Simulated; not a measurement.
# B: the host for defect calculations

Aim: the runs on the perfect crystal B that a defect calculation needs first.

Main program and level: unnamed code; plane-wave PAW DFT, LDA; single point of the defect-free supercell, in the first sound run; inputs show where later runs differ.

## Step 1: The structure

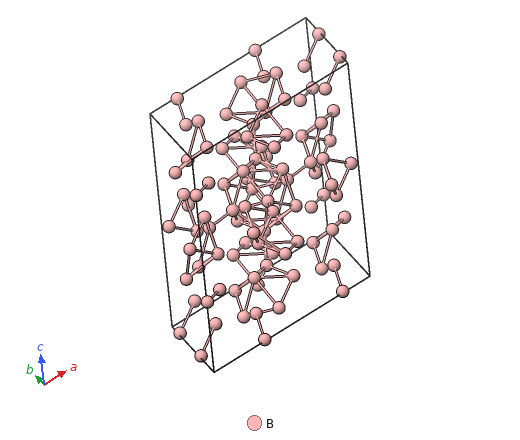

The cell as given, slightly off an axis (boron pink).

The cell holds 96 atoms: 96 B. Its edges and angles: a = 9.976 Å, b = 9.976 Å, c = 9.976 Å, α = 58.1°, β = 58.1°, γ = 58.1°.

## Step 2: Defect free supercell on its symmetric sites

This cell, the one that will hold the defects, is built from the relaxed host. It is run at the k-points of the defect runs; forces that show here come from the change of settings, chiefly the coarser sampling.

Input file pristine.point/input.yaml:

```yaml
crystal:
  lattice:
    - [4.8408854939, 2.794886543, 8.26279513]
    - [-4.8408854939, 2.794886543, 8.26279513]
    - [0.0, -5.589773086, 8.26279513]
  atoms:
    - { symbol: B, position: [0.0052354594, 0.327151898, 0.0052354594] }
    - { symbol: B, position: [0.0052354594, 0.0052354594, 0.327151898] }
    - { symbol: B, position: [0.327151898, 0.0052354594, 0.0052354594] }
    - { symbol: B, position: [0.172848102, 0.4947645406, 0.4947645406] }
    - { symbol: B, position: [0.4947645406, 0.172848102, 0.4947645406] }
    - { symbol: B, position: [0.4947645406, 0.4947645406, 0.172848102] }
    - { symbol: B, position: [0.1107398492, 0.314991384, 0.1107398492] }
    - { symbol: B, position: [0.1107398492, 0.1107398492, 0.314991384] }
    - { symbol: B, position: [0.314991384, 0.1107398492, 0.1107398492] }
    - { symbol: B, position: [0.185008616, 0.3892601508, 0.3892601508] }
    - { symbol: B, position: [0.3892601508, 0.185008616, 0.3892601508] }
    - { symbol: B, position: [0.3892601508, 0.3892601508, 0.185008616] }
    - { symbol: B, position: [0.0052354594, 0.327151898, 0.5052354594] }
    - { symbol: B, position: [0.0052354594, 0.0052354594, 0.827151898] }
    - { symbol: B, position: [0.327151898, 0.0052354594, 0.5052354594] }
    - { symbol: B, position: [0.172848102, 0.4947645406, 0.9947645406] }
    - { symbol: B, position: [0.4947645406, 0.172848102, 0.9947645406] }
    - { symbol: B, position: [0.4947645406, 0.4947645406, 0.672848102] }
    - { symbol: B, position: [0.1107398492, 0.314991384, 0.6107398492] }
    - { symbol: B, position: [0.1107398492, 0.1107398492, 0.814991384] }
    - { symbol: B, position: [0.314991384, 0.1107398492, 0.6107398492] }
    - { symbol: B, position: [0.185008616, 0.3892601508, 0.8892601508] }
    - { symbol: B, position: [0.3892601508, 0.185008616, 0.8892601508] }
    - { symbol: B, position: [0.3892601508, 0.3892601508, 0.685008616] }
    - { symbol: B, position: [0.0052354594, 0.827151898, 0.0052354594] }
    - { symbol: B, position: [0.0052354594, 0.5052354594, 0.327151898] }
    - { symbol: B, position: [0.327151898, 0.5052354594, 0.0052354594] }
    - { symbol: B, position: [0.172848102, 0.9947645406, 0.4947645406] }
    - { symbol: B, position: [0.4947645406, 0.672848102, 0.4947645406] }
    - { symbol: B, position: [0.4947645406, 0.9947645406, 0.172848102] }
[... 60 atom lines left out ...]
    - { symbol: B, position: [0.6107398492, 0.814991384, 0.6107398492] }
    - { symbol: B, position: [0.6107398492, 0.6107398492, 0.814991384] }
    - { symbol: B, position: [0.814991384, 0.6107398492, 0.6107398492] }
    - { symbol: B, position: [0.685008616, 0.8892601508, 0.8892601508] }
    - { symbol: B, position: [0.8892601508, 0.685008616, 0.8892601508] }
    - { symbol: B, position: [0.8892601508, 0.8892601508, 0.685008616] }
basis:
  ecutwfc: 420
  xc_grid: 2
hamiltonian:
  xc: lda
kpoints:
  mp_grid: { grid: [1, 1, 1], shift: [0.25, 0.25, 0.25] }
scf:
  occupations: { method: fermi_dirac, width: 0.01 }
  max_iter: 80
output:
  forces: true
```

Run with:

```
> dft run input.yaml --threads 4 --pin off --max-ram 15073MiB --backend cpu --events-out ev --progress --plain --runs-dir out
```

Numbers of over 12 decimals in the logs are rounded to 6 here.

Log:

```text
Engine: dft, aarch64-unknown-linux-gnu
Pseudopotentials: kind: paw
Pseudopotential: B, paw, valence charge 3, recommended cutoff 420 eV (normal), B.paw
Functional definition: SPW92
  exchange = slater_x
  correlation = pw_c
Crystal: 96 atoms, lattice volume = 670.760 Å³
Basis set: ecut = 420 eV, 13155 PW (Γ), exchange–correlation on 144×144×144 points (8 copies of the dense FFT grid, shifted against one another)
Bands: 240, of which v1, the nominal top of the filled ones, is band 144 counted from 1 (143 counted from 0)
Symmetry: 96 space group operations
Space group: R-3m (ITA 166), of the structure as read, at distance tolerance 8.8e-5 Å
k-points: 1
Non-local potential: B, projectors of the file, l = 0: 2, l = 1: 2, l = 2: 1
PAW form: soft (Blöchl's): semilocal exchange-correlation on the pseudo side does not see the compensation charge
PAW frozen core: B, regenerated for the run's functional, and the local potential with it (the file was generated under x = pbe(κ = 0.804, μ = 0.219515), c = pbe(β = 0.066725))
PAW one-centre angular grid: B, 110 points (default); XC on 64 Gauss nodes
Initial density: superposition of atomic densities (neutral atoms: chi_scale 0, normalization atom), corrected by the library's trained network
Initial wavefunctions: pseudopotential atomic-orbital guess
Functional: x = slater, c = lda
SCF iter   1: F=—  HF=-14377.610725 eV  |F-HF|=—  |Δ(HF+E_count)|=         —  Δρ=9.06e-3  dr2=4.31e-1  ethr=1.77e-3  ⟨swp⟩=7.0  Hψ=986  notcnv=0  defer=77
preconditioner: auto → Resta (q_TF=auto, 2.370 Å⁻¹)  ε∞=4.7  [insulator: Δε(μ)=1.558 eV  Ē_g=12.618 eV  σ=0.010 eV  W_gap=1.00  n_scr=156 (ndim 8)  ℏωp=24.3 eV  f_vac=0.000  D(μ)=0.00/eV (n_scr^D=0)  ε∞_Penn≈4.7]
SCF iter   2: F=—  HF=-14377.468506 eV  |F-HF|=—  |Δ(HF+E_count)|=   1.42e-1  Δρ=4.88e-3  dr2=1.24e-1  ethr=1.50e-4  ⟨swp⟩=2.0  Hψ=284  notcnv=0  defer=88
SCF iter   3: F=—  HF=-14377.418636 eV  |F-HF|=—  |Δ(HF+E_count)|=   4.99e-2  Δρ=4.04e-4  dr2=7.57e-4  ethr=4.29e-5  ⟨swp⟩=2.0  Hψ=290  notcnv=0  defer=14
automatic band count: iteration 3 solves 166 bands in place of 240: the levels show a gap, and the empty bands left out lie too high to hold charge; the band table lists the bands solved (type scf.n_extra_bands for more)
SCF iter   4: F=—  HF=-14377.418527 eV  |F-HF|=—  |Δ(HF+E_count)|=   1.08e-4  Δρ=1.19e-4  dr2=7.25e-5  ethr=2.63e-7  ⟨swp⟩=2.0  Hψ=262  notcnv=0  defer=14
SCF iter   5: F=—  HF=-14377.418731 eV  |F-HF|=—  |Δ(HF+E_count)|=   2.03e-4  Δρ=1.49e-5  dr2=1.89e-6  ethr=2.52e-8  ⟨swp⟩=2.0  Hψ=264  notcnv=0  defer=14
SCF iter   6: F=-14377.418731 eV  HF=-14377.418731 eV  |F-HF|=1.17e-8  |Δ(HF+E_count)|=   3.22e-7  Δρ=2.70e-6  dr2=6.73e-8  ethr=2.33e-10  ⟨swp⟩=4.0  Hψ=527  notcnv=0
SCF 1 converged in 6 iterations: F = -14377.418731 eV  dr2 = 6.73e-8
  greatest PAW one-centre occupation: 0.551 electrons in one spin orbital (limit 2), on the B atom at site 89 (counted from 0), in its partial waves of l = 0
SCF converged after 6 iterations
Free energy (F): -14377.418731 eV
Harris-Foulkes:  -14377.418731 eV  (|F-HF|=1.17e-8)
Internal energy: -14377.418731 eV  (E = F + TS)
E sigma→0 (E₀):  -14377.418731 eV
Fermi energy:    9.987662 eV
--- Per-component energies (eV) ---
  E_band       = 788.824123
  E_kinetic    = 4890.643886
  E_local      = -2985.357763  (includes V_loc(G=0)·N_el)
  E_nonlocal   = 1146.540762
  E_hartree    = 883.890530
  E_xc         = -3124.699866
  E_vxc        = -3723.553738  (∫ρ·V_xc dr)
  E_paw        = -6975.421971  (= ΣΔE_a)
  E_vpaw       = -307.223689  (= ΣTr[D̂ρ^β])
  E_aug_tail   = -0.000320  (compensation charges beyond the density's cutoff)
  E_ewald      = -8217.414082
  E_core_change = 4.400092  (= ΣΔE_core)
  E_smearing   = -0.000000  (= −TS)
  E_closure    = 0.000000  (closes the sum)
  Σ components = -14377.418731   (vs F -14377.418731, Δ=0.00e0)
--- Forces (eV/Å), atoms counted from 1 ---
  atom   1  B      0.17532475    -0.10122379     0.08036318
  atom   2  B     -0.00000000     0.20244759     0.08036318
  atom   3  B     -0.17532475    -0.10122379     0.08036318
  atom   4  B      0.17532475     0.10122379    -0.08036318
  atom   5  B     -0.17532475     0.10122379    -0.08036318
  atom   6  B      0.00000000    -0.20244759    -0.08036318
  atom   7  B     -0.16631781     0.09602363    -0.02787434
  atom   8  B     -0.00000000    -0.19204726    -0.02787434
  atom   9  B      0.16631781     0.09602363    -0.02787434
  atom  10  B     -0.16631781    -0.09602363     0.02787434
  atom  11  B      0.16631781    -0.09602363     0.02787434
  atom  12  B     -0.00000000     0.19204726     0.02787434
  atom  13  B      0.17532475    -0.10122379     0.08036318
  atom  14  B      0.00000000     0.20244759     0.08036318
  atom  15  B     -0.17532475    -0.10122379     0.08036318
  atom  16  B      0.17532475     0.10122379    -0.08036318
  atom  17  B     -0.17532475     0.10122379    -0.08036318
  atom  18  B      0.00000000    -0.20244759    -0.08036318
  atom  19  B     -0.16631781     0.09602363    -0.02787434
  atom  20  B      0.00000000    -0.19204726    -0.02787434
  atom  21  B      0.16631781     0.09602363    -0.02787434
  atom  22  B     -0.16631781    -0.09602363     0.02787434
  atom  23  B      0.16631781    -0.09602363     0.02787434
  atom  24  B     -0.00000000     0.19204726     0.02787434
  atom  25  B      0.17532475    -0.10122379     0.08036318
  atom  26  B      0.00000000     0.20244759     0.08036318
  atom  27  B     -0.17532475    -0.10122379     0.08036318
  atom  28  B      0.17532475     0.10122379    -0.08036318
  atom  29  B     -0.17532475     0.10122379    -0.08036318
  atom  30  B     -0.00000000    -0.20244759    -0.08036318
  atom  31  B     -0.16631781     0.09602363    -0.02787434
  atom  32  B     -0.00000000    -0.19204726    -0.02787434
  atom  33  B      0.16631781     0.09602363    -0.02787434
  atom  34  B     -0.16631781    -0.09602363     0.02787434
  atom  35  B      0.16631781    -0.09602363     0.02787434
  atom  36  B     -0.00000000     0.19204726     0.02787434
  atom  37  B      0.17532475    -0.10122379     0.08036318
  atom  38  B      0.00000000     0.20244759     0.08036318
  atom  39  B     -0.17532475    -0.10122379     0.08036318
  atom  40  B      0.17532475     0.10122379    -0.08036318
  atom  41  B     -0.17532475     0.10122379    -0.08036318
  atom  42  B      0.00000000    -0.20244759    -0.08036318
  atom  43  B     -0.16631781     0.09602363    -0.02787434
  atom  44  B     -0.00000000    -0.19204726    -0.02787434
  atom  45  B      0.16631781     0.09602363    -0.02787434
  atom  46  B     -0.16631781    -0.09602363     0.02787434
  atom  47  B      0.16631781    -0.09602363     0.02787434
  atom  48  B     -0.00000000     0.19204726     0.02787434
  atom  49  B      0.17532475    -0.10122379     0.08036318
  atom  50  B     -0.00000000     0.20244759     0.08036318
  atom  51  B     -0.17532475    -0.10122379     0.08036318
  atom  52  B      0.17532475     0.10122379    -0.08036318
  atom  53  B     -0.17532475     0.10122379    -0.08036318
  atom  54  B      0.00000000    -0.20244759    -0.08036318
  atom  55  B     -0.16631781     0.09602363    -0.02787434
  atom  56  B      0.00000000    -0.19204726    -0.02787434
  atom  57  B      0.16631781     0.09602363    -0.02787434
  atom  58  B     -0.16631781    -0.09602363     0.02787434
  atom  59  B      0.16631781    -0.09602363     0.02787434
  atom  60  B     -0.00000000     0.19204726     0.02787434
  atom  61  B      0.17532475    -0.10122379     0.08036318
  atom  62  B     -0.00000000     0.20244759     0.08036318
  atom  63  B     -0.17532475    -0.10122379     0.08036318
  atom  64  B      0.17532475     0.10122379    -0.08036318
  atom  65  B     -0.17532475     0.10122379    -0.08036318
  atom  66  B      0.00000000    -0.20244759    -0.08036318
  atom  67  B     -0.16631781     0.09602363    -0.02787434
  atom  68  B      0.00000000    -0.19204726    -0.02787434
  atom  69  B      0.16631781     0.09602363    -0.02787434
  atom  70  B     -0.16631781    -0.09602363     0.02787434
  atom  71  B      0.16631781    -0.09602363     0.02787434
  atom  72  B     -0.00000000     0.19204726     0.02787434
  atom  73  B      0.17532475    -0.10122379     0.08036318
  atom  74  B      0.00000000     0.20244759     0.08036318
  atom  75  B     -0.17532475    -0.10122379     0.08036318
  atom  76  B      0.17532475     0.10122379    -0.08036318
  atom  77  B     -0.17532475     0.10122379    -0.08036318
  atom  78  B      0.00000000    -0.20244759    -0.08036318
  atom  79  B     -0.16631781     0.09602363    -0.02787434
  atom  80  B     -0.00000000    -0.19204726    -0.02787434
  atom  81  B      0.16631781     0.09602363    -0.02787434
  atom  82  B     -0.16631781    -0.09602363     0.02787434
  atom  83  B      0.16631781    -0.09602363     0.02787434
  atom  84  B     -0.00000000     0.19204726     0.02787434
  atom  85  B      0.17532475    -0.10122379     0.08036318
  atom  86  B     -0.00000000     0.20244759     0.08036318
  atom  87  B     -0.17532475    -0.10122379     0.08036318
  atom  88  B      0.17532475     0.10122379    -0.08036318
  atom  89  B     -0.17532475     0.10122379    -0.08036318
  atom  90  B      0.00000000    -0.20244759    -0.08036318
  atom  91  B     -0.16631781     0.09602363    -0.02787434
  atom  92  B     -0.00000000    -0.19204726    -0.02787434
  atom  93  B      0.16631781     0.09602363    -0.02787434
  atom  94  B     -0.16631781    -0.09602363     0.02787434
  atom  95  B      0.16631781    -0.09602363     0.02787434
  atom  96  B      0.00000000     0.19204726     0.02787434
  max |Σ_I F_I| component: 1.28e-15 eV/Å
```

Elapsed: 7.2 s, on 4 threads of Arm Neoverse V1, shared host; peak memory 1.3 GiB; 24 s of CPU time.

Force (size) by element, in eV/Å:

| element | atoms | mean | spread (r.m.s.) | least | largest |
| --- | --- | --- | --- | --- | --- |
| B | 96 | 0.206 | 0.012 | 0.194 | 0.218 |

The atoms with the largest values:

| atom | x, y, z (Å) | force (eV/Å) |
| --- | --- | --- |
| B86 | 0.00, -1.80, 15.18 | 0.000, 0.202, 0.080 |
| B2 | 0.00, -1.80, 2.79 | 0.000, 0.202, 0.080 |
| B26 | -2.42, -0.40, 6.92 | 0.000, 0.202, 0.080 |
| B14 | 0.00, -4.59, 6.92 | 0.000, 0.202, 0.080 |
| B50 | 2.42, -0.40, 6.92 | 0.000, 0.202, 0.080 |
| B62 | 2.42, -3.20, 11.05 | 0.000, 0.202, 0.080 |
| B74 | 0.00, 1.00, 11.05 | 0.000, 0.202, 0.080 |
| B38 | -2.42, -3.20, 11.05 | 0.000, 0.202, 0.080 |

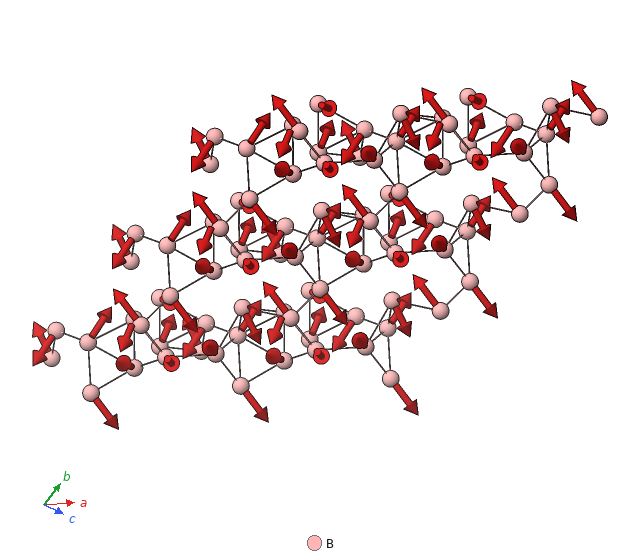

Force as arrows, the longest 0.218 eV/Å. Drawn is a slice 4 Å thick, seen at a slant to the ab plane, with neighbouring cells across it.

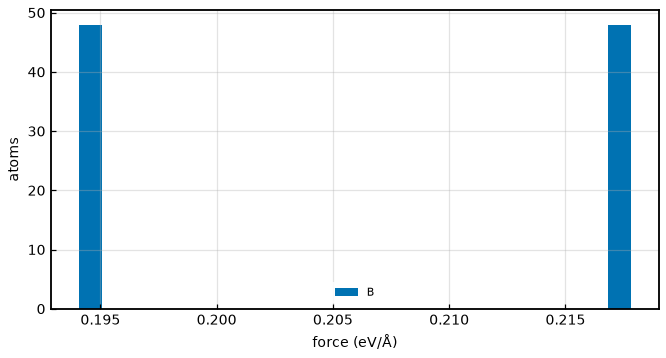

Force as a stacked histogram.

The largest force, 0.22 eV/Å, shows that the atoms would still move at this level, mesh and basis.

(Continued in part 2 of 2.)

[Logs are printed without paths, hosts, clocks, repeated set-up lines and the standing remarks that a program may print on its own settings, such as how far it seeks lower states.]

[Hosts, paths, dates, database ids (printed as entryN), source tags and the programs' standing remarks are cut or masked in the printed files.]

[Runs of the host that timed out are not shown.]

[For some hosts the program warned that the k-mesh of the response run may be too coarse for force constants and the static dielectric constant; such warnings are not always shown.]
